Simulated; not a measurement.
Zr$_{2}$Al$_{3}$Zn. A set of calculations on one system.

Space group R-3m; the calculation finds a residual pressure of about −5 GPa at this fixed cell. The cell comes from a database of computed structures, not from a measurement.

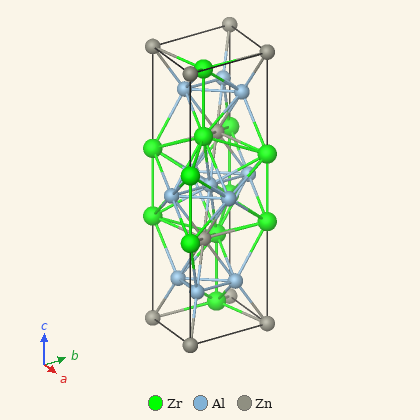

The conventional cell.

Input file:

```
crystal:
  lattice:
    - [2.6532271512, 1.53184141, 4.2474572939]
    - [-2.6532271512, 1.53184141, 4.2474572939]
    - [0.0, -3.06368282, 4.2474572939]
  atoms:
    - { symbol: Zr, position: [0.62451039, 0.62451039, 0.62451039] }
    - { symbol: Zr, position: [0.37548961, 0.37548961, 0.37548961] }
    - { symbol: Al, position: [0.0, 0.5, 0.0] }
    - { symbol: Al, position: [0.5, 0.0, 0.0] }
    - { symbol: Al, position: [0.0, 0.0, 0.5] }
    - { symbol: Zn, position: [0.0, 0.0, 0.0] }
basis:
  ecutwfc: 420
  fft_grid_basis: typed
kpoints:
  mp_grid: { grid: [9, 9, 9] }
hamiltonian:
  xc: lda
  pseudopotentials: { kind: paw }
scf:
  occupations: { method: gaussian, width: 0.05 }
output:
  forces: true
  stress: true
  eigenvalues: true
  bader: true
  write_density: true
  volumetric_format: npy
  elf: true
```

Run with:

```sh
dft run input.yaml --threads 2 --pin off --max-ram 4096MiB --backend cpu --events-out ev --progress --plain --runs-dir out
```

The picture shows the conventional cell (a = 5.31 Å, b = 5.31 Å, c = 12.74 Å, α = 90.00°, β = 90.00°, γ = 120.00°).

Computed with DFT LDA, scalar-relativistic, plane waves, PAW.

Core electrons are frozen (PAW), so the maps are meaningful between the atoms, not at the nuclei.

### 1. Bonding charge

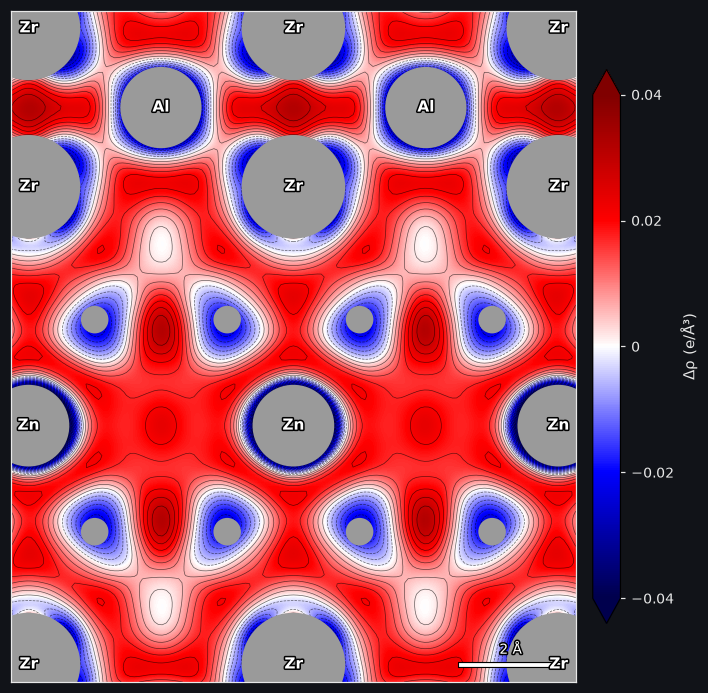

Deformation density (self-consistent density less superposed neutral spherical atoms): a map on the (010) plane of the conventional cell, with grey discs over the atomic cores. Cores are masked to 1.0 Å (Zr), 0.8 Å (Al) and 0.8 Å (Zn).

Q: Where does charge go when the atoms form this crystal?

A: Al–Zn (2.62 Å): Δρ is +0.019 e/Å³ at the midpoint (this contact isn't in the plane drawn).
Al–Al (2.65 Å): Δρ is +0.019 e/Å³ at the midpoint (this contact isn't in the plane drawn).
Al–Zr (3.07 Å): Δρ is about zero at the midpoint.
Zn–Zr (3.11 Å): Δρ is about zero at the midpoint (this contact isn't in the plane drawn).
Over the whole cell, outside the masked cores, the largest gain, 0.03 e/Å³, lies 1.4 Å from an aluminium nucleus, and the largest loss lies at the edge of the masked core of Zr.
In all about 0.16 e an atom is rearranged against the free atoms.
Bader charges: Zr +0.80, Al −0.13 and Zn −1.22 e. Among metals such charges hang on how the charge between the atoms is shared out.

### 2. One group of states

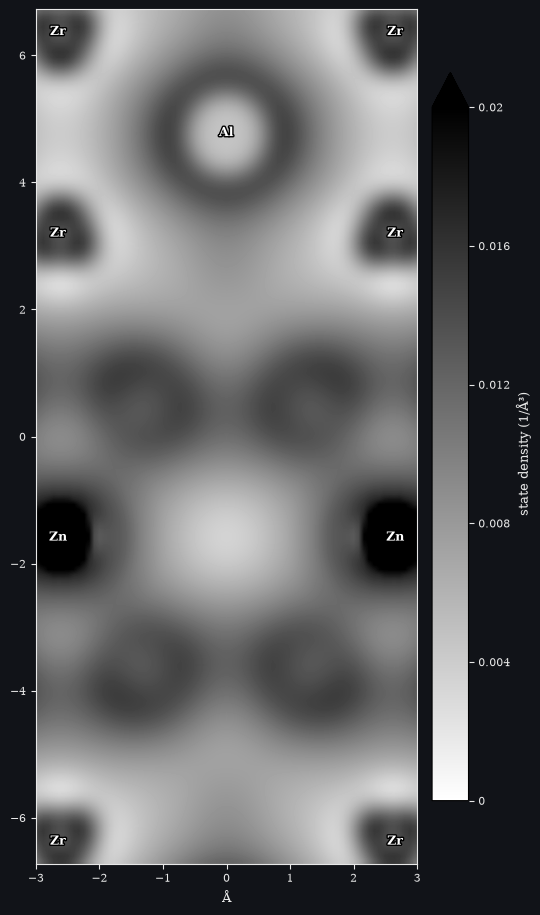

Density of the Kohn–Sham states from −6.5 to −3.2 eV about the Fermi level (the middle third of the occupied valence band), scaled to one electron a cell: a map on the (010) plane of the conventional cell.

Q: Which atoms and orbitals make up these states?

A: Projected on a minimal set of atomic orbitals (Löwdin), they are Al 3p (45 %), Al 3s (20 %) and Zr 4d (20 %). At the bottom of an sp band the diffuse p orbitals of such a set take a share of s-like charge between the atoms, so the p share there is overstated. In space (atomic cells sized by Bader volumes) the density divides as Al about 50 %, Zr about 25 % and Zn about 20 %.

### 3. Moving an atom

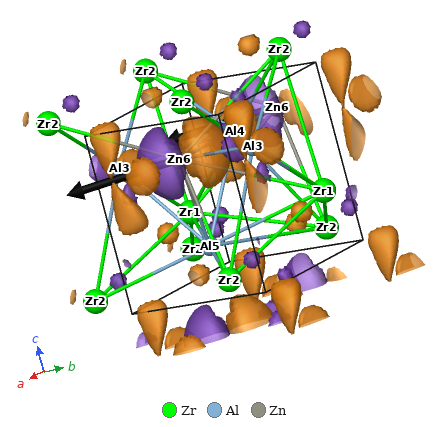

Zn6 was moved by 0.15 Å along [1 −1 0] in the axes of the cell drawn (arrow, not to scale). Change of the density less the rigid motion of the neutral atom's own density: orange surfaces at +0.006 and purple ones at −0.006 e/Å³, in the cell of the calculation (origin moved) seen slightly off an axis.

Q: Describe the electronic response.

A: About 0.09 e is rearranged in the cell. Outside the cores the largest gain lies at the edge of the masked core of Zn, and the largest loss lies there too, on other sides.

Q: How much does the computed force on the atom change?

A: The force on it changes by 0.60 eV/Å along the move, against it: a stiffness of about 4 eV/Å² for this sublattice shift.

### 4. Taking out a sublattice

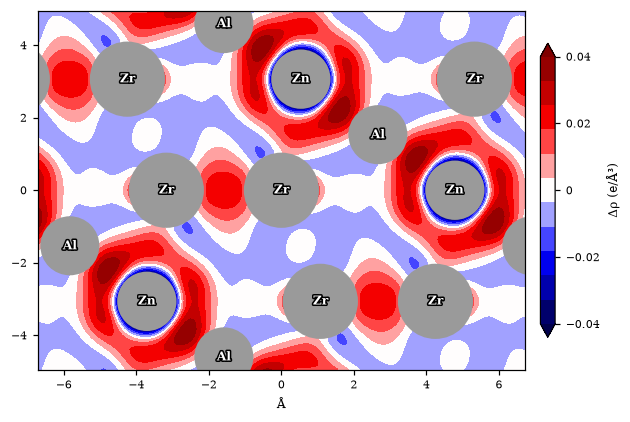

Density of the crystal less the densities of its Zn sublattice and of the rest (Zr and Al), each computed alone with the atoms in place (the rest without spin, the Zn sublattice without): a map on the (110) plane of the conventional cell, with grey discs over the atomic cores. Cores are masked to 1.0 Å (Zr), 0.8 Å (Al) and 0.8 Å (Zn).

Q: Which way does charge flow, and where does it go?

A: Over the whole cell, outside the masked cores, the largest gain, 0.04 e/Å³, lies 1.2 Å from an aluminium nucleus and 1.4 Å from a zinc one, and the largest loss lies at the edge of the masked core of Zn.
- About 0.5 e is rearranged for each Zn atom.
- By Bader's partition Zn carries −1.22 e, so it takes electrons from the rest. Among metals such charges hang on how the charge between the atoms is shared out.

Q: How much energy binds the Zn sublattice to the rest, with both frozen?

A: E(crystal) − E(Zn sublattice) − E(rest) is −4.4 eV for each Zn atom (negative: bound). The references are the frozen sublattices, not the elements, so this isn't a formation energy. A moment in a sublattice run without spin would make it less negative.

Run times: 47 s (base cell), 15 s (state densities), 110 s (moved atom), 31 s (the rest) and 5.7 s (sublattice Zn), on 2 threads of Arm Neoverse N1, with other jobs on the host.
